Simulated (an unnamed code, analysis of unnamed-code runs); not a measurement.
# The substitutional impurity Y_Al in Al2O3 (R-3c) at charge +1, part 2 of 2

Wanted: the geometry of Y_Al at charge +1 in Al2O3 (R-3c), and the states that it brings. We take a cell of 80 host atoms with 1 Al taken out and 1 Y put in.

unnamed code; plane-wave PAW DFT, PBE; relaxation and single points of a defect supercell at fixed charge in a uniform background.

So far: Set-up; Geometry, PBE.

### Step 2. Geometry, PBE (continued)

Level of this step: plane-wave PAW DFT, PBE; relaxation of all atoms of a defect supercell at fixed charge in a uniform background; PAW set soft_1 (unnamed code).

The steps of the relaxation:

```csv
step,energy less that of the first step (eV),largest force component (eV/Å)
1,0.0000,8.0180
2,-5.6537,2.1838
3,-6.9014,0.8818
4,-7.1250,0.1501
5,-7.1333,0.1184
6,-7.1365,0.0404
7,-7.1359,0.1070
8,-7.1366,0.0343
9,-7.1370,0.0090
10,-7.1370,0.0090
```

Relaxation step 7 was tried and not accepted.

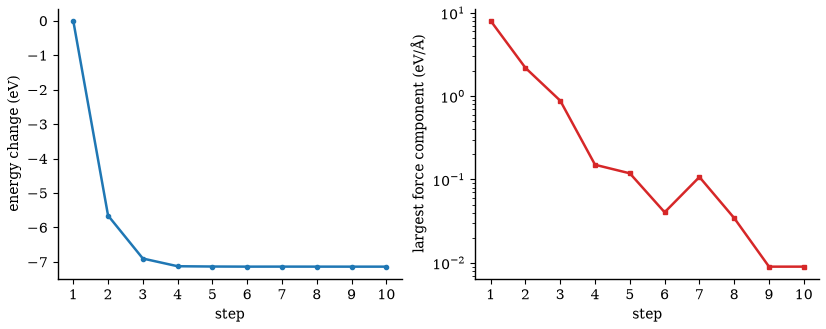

Energy and largest force along the relaxation.

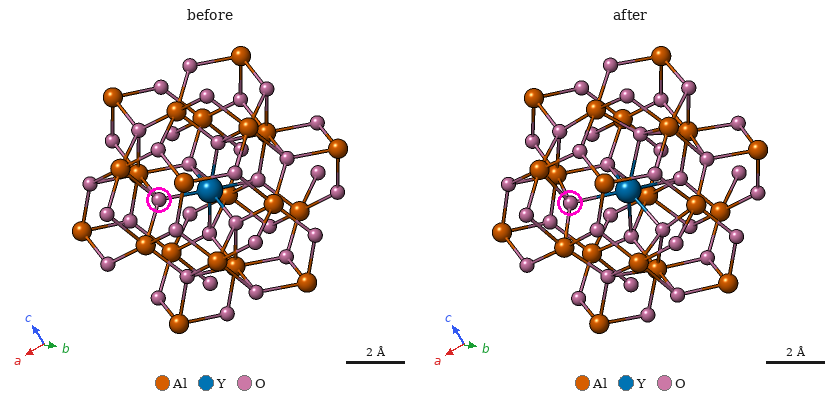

Before and after: the atoms that start within 5 Å of the centre. O49, which moves most, is ringed if it is among them.

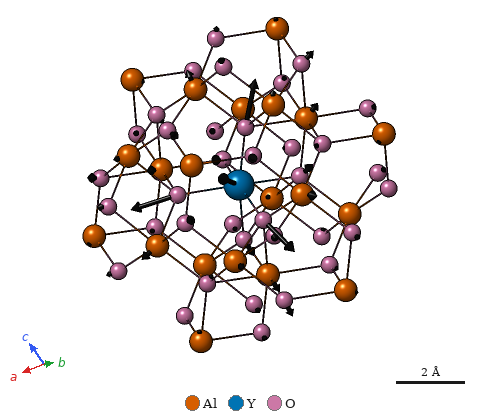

Displacements in the relaxation from the typed sites near the centre, exaggerated; the longest in the cell stands for 0.33 Å.

The atoms that moved most (Å, from the sites as typed, ahead of the random displacement):

```csv
atom,dx,dy,dz,length
O49,0.331,-0.001,0.032,0.333
O26,-0.165,0.284,0.031,0.329
O20,-0.163,-0.281,0.032,0.326
Y2,0.003,0.001,0.302,0.302
O47,-0.012,0.084,-0.060,0.104
O18,0.078,-0.031,-0.060,0.103
O25,-0.067,-0.052,-0.059,0.103
Al41,0.072,0.047,0.039,0.095
```

The largest force component ends at 0.0090 eV/Å, within the tolerance of 0.01 eV/Å. The energy fell by 7.14 eV, counted from the randomly displaced start.

Neighbours of Y2 at the end:

```csv
atom,distance (Å)
O20,2.080
O26,2.080
O49,2.081
O47,2.294
O18,2.294
O25,2.297
Al1,2.958
Al63,2.969
Al53,2.970
Al33,2.972
```

### Step 3. Levels and charges at this geometry

This run also reports how far each state near the gap is spread, and the spin density at the nuclei.

File qp1_M1.point/input.yaml:

```yaml
crystal:
  checkpoint: "../qp1_M1.relax_smeared.run"
  host: checkpoint
total_charge: 1
basis:
  ecutwfc: 420
  xc_grid: 2
hamiltonian:
  xc: pbe
  pseudopotentials: { kind: paw, paw: { folder: soft_1 } }
kpoints:
  mp_grid: { grid: [1, 1, 1] }
magnetization:
  spin_polarized: true
  initial_magnetization: 1
  spin_locking: { lock_magnetization: hard }
scf:
  occupations: { method: fermi_dirac, width: 0.01 }
  max_iter: 80
output:
  forces: true
  eigenvalues: true
  charged_corrections:
    epsilon: [3.29, 3.29, 3.26]
    static_epsilon: [9.66, 9.66, 11.75]
    defect_position: [0.426056, 0.426056, 0.426056]
  eigenstates: { localisation: true }
  populations: true
  efg: {}
  band_densities: [{ bands: [v1, v1] }, { bands: [c1, c1] }]
  write_density: true
  write_potential: true
  volumetric_format: npy
  elf: true
checkpoint:
  read: "../qp1_M1.relax_smeared.run"
  write: "../qp1_M1.point.run"
  compress: false
  write_wavefunctions: false
  write_every: 100000
```

The run is started by

```bash
> dft run input.yaml --threads 4 --pin off --max-ram 7536MiB --backend cpu --events-out ev --progress --plain --runs-dir out
```

Numbers of over 12 decimals in the logs are rounded to 6 here.

What it wrote:

```text
[...]
crystal.checkpoint: the structure is that of <dir>, a `relax` run, at its step 10: its result, under pbe at a charge of 1 e; 80 atoms read, 0 with a starting moment; crystal.structure_sha256 for this input is
Y: output.efg is read without spin–orbit coupling, which moves field gradients at and beside such atoms by some per cent and up to a factor of two; PAW files take it under magnetization.noncollinear and magnetization.spin_orbit
[...]
Crystal: 80 atoms, lattice volume = 700.532 Å³
Basis set: ecut = 420 eV, 13721 PW (Γ), exchange–correlation on 144×144×144 points (8 copies of the dense FFT grid, shifted against one another)
Bands: 276, of which v1, the nominal top of the filled ones, is band 196 counted from 1 (195 counted from 0)
Symmetry: 1 space group operations
[...]
k-points: 1
[...]
Starting moments: Σ|m| = 1 μB on 80 of 80 sites; this step starts from the density that it was given
[...]
SCF iter   1: F=—  HF=-47874.869484 eV  |F-HF|=—  |Δ(HF+E_count)|=         —  Δρ=6.18e-8 (↑1.29e-8 ↓6.18e-8)  dr2=3.79e-11  dr2_m=5.53e-12  M=1.000 μB ∫|m|=1.085 μB  β_m=0.30  ethr=1.00e-12  ⟨swp⟩=3.0  Hψ=1304  notcnv=0
[...]
spin=Collinear: Kerker preconditioning applied to the charge; magnetization (m = ρ↑ − ρ↓) channel mixes plain (no charge-response kernel on spin).
SCF iter   2: F=-47874.869484 eV  HF=-47874.869484 eV  |F-HF|=2.91e-11  |Δ(HF+E_count)|=  1.46e-11  Δρ=3.39e-8 (↑1.04e-8 ↓3.39e-8)  dr2=2.56e-11  dr2_m=1.44e-12  M=1.000 μB ∫|m|=1.085 μB  ethr=1.00e-12  ⟨swp⟩=4.0  Hψ=1636  notcnv=0
SCF 1 converged in 2 iterations: F = -47874.869484 eV  dr2 = 2.56e-11
[...]
SCF converged after 2 iterations
Magnetization: 1.0000 μB (196.0000 up, 195.0000 down)
Absolute magnetization: 1.0854 μB (∫|ρ↑−ρ↓|, with the PAW one-centre terms)
[...]
Per-site moments (μB) at R_I (Å): [(-0.000377991, 0.773903), (0.00978484, 0.858153), (-0.000141487, 0.772620), [... 77 left out ...]
Free energy (F): -47874.869484 eV
[...]
Internal energy: -47874.855699 eV  (E = F + TS)
E sigma→0 (E₀):  -47874.862592 eV
Entropy (-TS):   -0.013785 eV (-0.172 meV/atom)
Fermi energy:    7.750646 (↑ 10.599415, ↓ 7.750645) eV
[...]
--- Forces (eV/Å), atoms counted from 1 ---
  atom   1  Al    -0.00085992    -0.00299421    -0.00015621
  atom   2  Y     -0.00355231    -0.00034139    -0.00012292
  [... 15 atoms left out ...]
  atom  18  O     -0.00190954    -0.00221243     0.00065562
  [... 1 atom left out ...]
  atom  20  O     -0.00106020    -0.00299014     0.00061264
  [... 4 atoms left out ...]
  atom  25  O      0.00234695    -0.00191373     0.00107379
  atom  26  O     -0.00406657    -0.00284911    -0.00144981
  [... 6 atoms left out ...]
  atom  33  Al    -0.00071739     0.00265314    -0.00297967
  [... 13 atoms left out ...]
  atom  47  O      0.00128392    -0.00414967    -0.00295689
  [... 1 atom left out ...]
  atom  49  O      0.00525209     0.00011752     0.00161425
  [... 13 atoms left out ...]
  atom  63  Al    -0.00165091     0.00343000     0.00668965
  [... 17 atoms left out ...]
  max |Σ_I F_I| component: 2.01e-6 eV/Å
--- PAW observables at the nuclei: V_zz in 10²¹ V/m², potentials from the cell's mean, atoms counted from 1 ---
  atom   1  Al V_zz =    +0.668437   η = 0.0073   by run symmetry: allowed
            electrostatic potential = -1231.341771 V   contact ρ = 10123.092180 e/Å³   contact ρ_s (e/Å³): all electrons -0.022064, valence -0.022212
  atom   2  Y  V_zz =    +9.449422   η = 0.0850   by run symmetry: allowed
[...]
atom  18  O  V_zz =    -3.899917   η = 0.6639   by run symmetry: allowed
[...]
atom  20  O  V_zz =    +3.440858   η = 0.7874   by run symmetry: allowed
[...]
atom  25  O  V_zz =    -3.964144   η = 0.5991   by run symmetry: allowed
[...]
atom  26  O  V_zz =    +3.404590   η = 0.7372   by run symmetry: allowed
[...]
atom  33  Al V_zz =    -0.705744   η = 0.8219   by run symmetry: allowed
[...]
atom  47  O  V_zz =    -4.046644   η = 0.6235   by run symmetry: allowed
[...]
atom  49  O  V_zz =    +3.291747   η = 0.6810   by run symmetry: allowed
[...]
atom  63  Al V_zz =    -0.715557   η = 0.8657   by run symmetry: allowed
[...]
F Makov-Payne    = n/a  (the rows are of the electrons' constant alone; dft place-levels tells what screens the charge)
[...]
--- Band table (eV) ---
[...]
--- Löwdin populations: 80 sites ---
  site symbol       q [e]    m [muB]
     0     Al      1.7275    -0.0026
     1      Y      9.8400     0.0019
  [... 15 atoms left out ...]
    17      O      6.7340     0.0592
  [... 1 atom left out ...]
    19      O      6.7042     0.0724
  [... 4 atoms left out ...]
    24      O      6.7326     0.0630
    25      O      6.7022     0.0770
  [... 6 atoms left out ...]
    32     Al      1.7219    -0.0041
  [... 13 atoms left out ...]
    46      O      6.7353     0.0565
  [... 1 atom left out ...]
    48      O      6.6988     0.0848
  [... 13 atoms left out ...]
    62     Al      1.7217    -0.0040
  [... 17 atoms left out ...]
  spilling = 0.007311 (of n_electrons = 391.000000)
--- Band densities, each state counted as filled ---
  window                                       electrons  max residual (eV)  cut levels
  bands: [v1, v1]                    1.000000 + 1.000000             3.8e-9           0
  bands: [c1, c1]                    1.000000 + 1.000000             2.5e-7           0
```

It took 16 s on 4 threads of Arm Neoverse V1, shared host; peak memory 1.4 GiB.

From eigenstates.tsv, first k-point; energies on the run's zero. The participation number counts the atoms that a state is spread over, of 80; bands count from 0.

```csv
spin,band,energy (eV),occupation,participation,largest share on,share
down,190,7.509,1.00,28.8,O25,0.06
down,191,7.518,1.00,38.4,O18,0.06
down,192,7.519,1.00,38.6,O47,0.06
down,193,7.665,1.00,38.7,O25,0.06
down,194,7.749,0.55,16.9,O20,0.12
down,195,7.753,0.45,16.8,O80,0.14
down,196,13.567,0.00,78.5,O65,0.02
down,197,14.696,0.00,3.3,Y2,0.54
down,198,14.697,0.00,3.3,Y2,0.54
down,199,14.822,0.00,3.7,Y2,0.50
down,200,16.023,0.00,65.0,O18,0.02
up,190,7.446,1.00,28.0,O25,0.08
up,191,7.470,1.00,32.5,O25,0.07
up,192,7.471,1.00,31.4,O47,0.08
up,193,7.624,1.00,32.3,O49,0.07
up,194,7.631,1.00,32.9,O20,0.07
up,195,7.634,1.00,40.8,O47,0.08
up,196,13.557,0.00,78.5,O65,0.02
up,197,14.685,0.00,3.3,Y2,0.54
up,198,14.686,0.00,3.3,Y2,0.54
up,199,14.815,0.00,3.7,Y2,0.51
up,200,16.014,0.00,64.9,O18,0.02
```

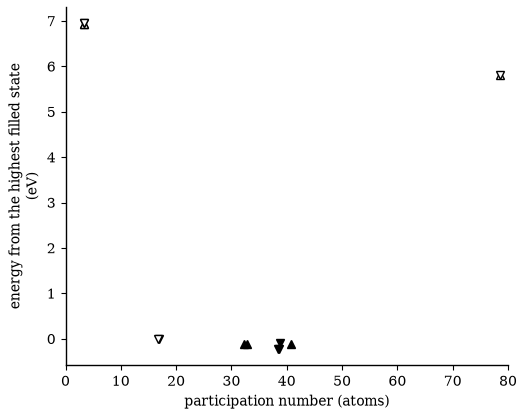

States next to the filling edge at the first k-point: energy against spread. Filled marks are occupied, open marks empty; triangles up and down are the spins.

Valence electrons by atom (Löwdin), nearest atoms first, with the excess over far atoms of the same element, which can also hold differences between inequivalent host sites (the log counts sites from 0):

```csv
atom,distance from the centre (Å),electrons,excess
Y2,0.30,9.840,-
O18,2.08,6.734,-0.048
O47,2.08,6.735,-0.047
O25,2.08,6.733,-0.050
O20,2.18,6.704,-0.078
O26,2.18,6.702,-0.080
O49,2.19,6.699,-0.083
Al1,2.66,1.727,0.013
```

The largest moments in the atoms' spheres: O80 0.08, O79 0.07, O49 0.07, O76 0.07, O26 0.06, O20 0.06 μB.

Contact couplings A = (2/3) μ0 ge μB gN μN ρs / (2S h), for each element's most abundant magnetic isotope:

```csv
atom,isotope,distance from the centre (Å),contact spin density (e/Å³),A (MHz)
Al71,27Al,5.81,-0.0740,-12.8
Al53,27Al,2.90,-0.0367,-6.3
Al33,27Al,2.90,-0.0360,-6.2
Al63,27Al,2.90,-0.0352,-6.1
Y2,89Y,0.30,-0.176,5.7
O49,17O,2.19,0.0610,-5.5
O26,17O,2.18,0.0539,-4.8
Al54,27Al,3.58,-0.0273,-4.7
O20,17O,2.18,0.0501,-4.5
Al64,27Al,3.58,-0.0259,-4.5
```

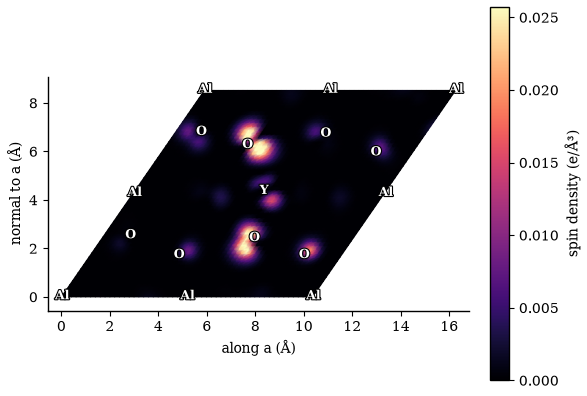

Spin density in the ac plane at fractional y = 0.426, through the centre, with atoms of Y and O and Al within 0.45 Å of it.

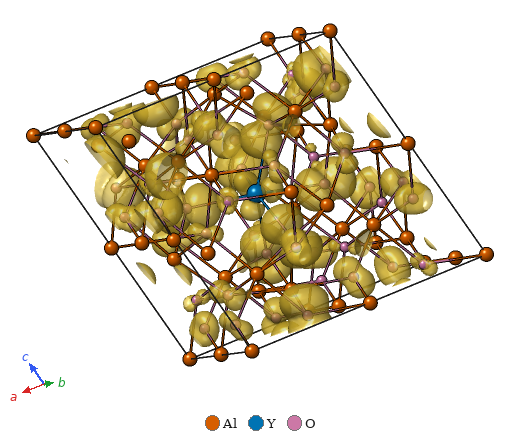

Surface of spin density = 0.0066 e/Å³, which holds about 70 % of the integral of its size. Bonds to atoms that aren't drawn are left out.

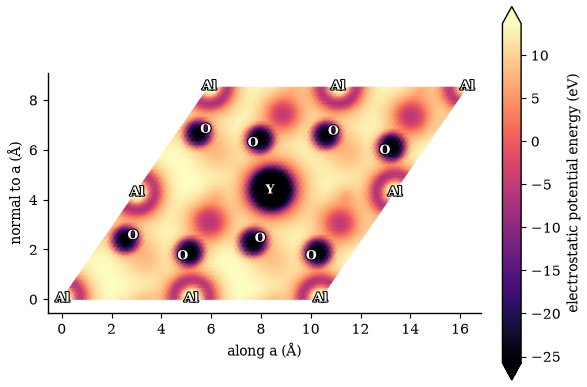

Electrostatic potential energy in the ac plane at fractional y = 0.426, through the centre, with atoms of Y and O and Al within 0.45 Å of it. With pseudopotentials it is smooth inside the atoms' cores, unlike the true potential.

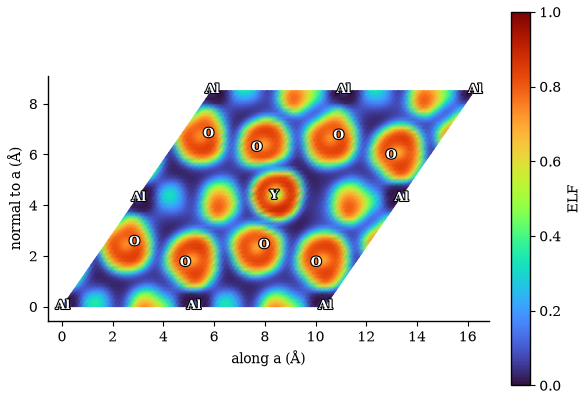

ELF in the ac plane at fractional y = 0.426, through the centre, with atoms of Y and O and Al within 0.45 Å of it. It is the smooth field of the valence electrons, not physical close to the nuclei.

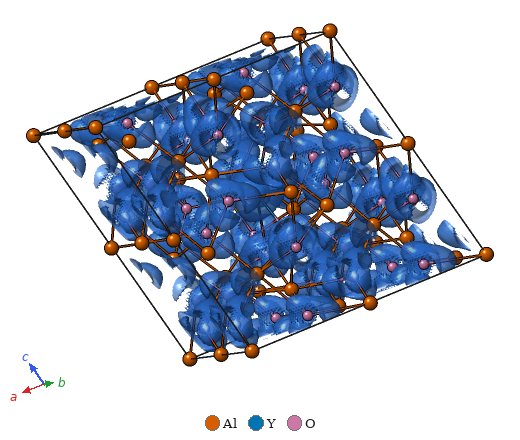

Surface of ELF = 0.81. Bonds to atoms that aren't drawn are left out.

From the caveats of place-levels on the PBE run of this state at the zone centre alone, each cut to its opening words:

- charge +1 (1 μB): it parts from the run at its places by a charge that spreads by about 2.4 Å along one vector (1.4 Å or more is wide), by its potential at epsilon [3.29, 3.29, [...]
- charge +1 (1 μB): its only k-point is the zone centre, where a defect's energies can be off by tenths of an eV or more
- charge +1 (1 μB): a band-filling correction moves a carrier to the host's band edge, which changes its energy by -0.021 eV
- charge +1 (1 μB): its alignment with the host at atomic sites is doubtful: the mean over the far sites moves by -0.0717 eV from their farther parts to their nearer, more than [...]
- charge +1 (1 μB): its displacements don't fall off away from the defect: farther atoms stand 0.019 Å off the host's places
- charge +1 (1 μB): flagged: stability check not made

### Step 4. What came out

| Item | Value |
| --- | --- |
| charge | +1 |
| total moment | 1.00 μB, locked in the input |
| energy gained in the first finished relaxation of this state as set up | 7.14 eV, from the randomly displaced start |
| largest displacement from the ideal sites | 0.33 Å |
| neighbours of Y2 | O 2.08, O 2.08, O 2.08, O 2.29, O 2.29, O 2.30 Å |
| move of Y2 off its site | 0.30 Å |
| states at the filling edge | filled in part |
| largest moment in an atom's sphere | 0.08 μB on O80 |

What this shows: At charge +1 the cell relaxes by 7.14 eV from its start (a figure that depends in part on that start) in its first finished relaxation; after the last one (PBE) atoms stand up to 0.33 Å from the ideal sites. place-levels (PBE) holds charge +1 at 1 μB, and puts (+1/0) at 0.00 eV (with band filling) above the valence top, with a gap of 5.85 eV. The energy fell by 7.137 eV from the randomly displaced start; against the sites as typed, O49 ends farthest off, by 0.33 Å. Against a neutral run at the same places, place-levels reads the difference in charge as wide (2.43 Å where it is widest against the cell, wide from 1.37 Å); the carrier so read can be that of either run. Under PBE at the zone centre alone, some levels at the filling edge are filled in part, under a smearing of 0.01 eV. Under PBE at the zone centre alone, the place-levels run that reads this state adds a band-filling term of -0.02 eV, which it does where it finds carriers beyond a band edge of the host. Under PBE the spin or a carrier reads as spread out; as far as it is, those hyperfine couplings shrink as the cell grows and aren't those of a centre alone. Limits: sampling at the zone centre alone can move energies of charged and open-shell states by tenths of an eV or more in cells of this size; PBE makes the gap too small and tends to spread out bound carriers.

[Logs are printed without paths, hosts, clocks, repeated set-up lines and the standing remarks that a program may print on its own settings, such as how far it seeks lower states.]

[Hosts, paths, dates, database ids (printed as entryN), source tags and the programs' standing remarks are cut or masked in the printed files.]

[A defect's name tells the site on which it was built; relaxed atoms can leave that site.]

[For some hosts the program warned that the k-mesh of the response run may be too coarse for force constants and the static dielectric constant; such warnings are not shown here.]
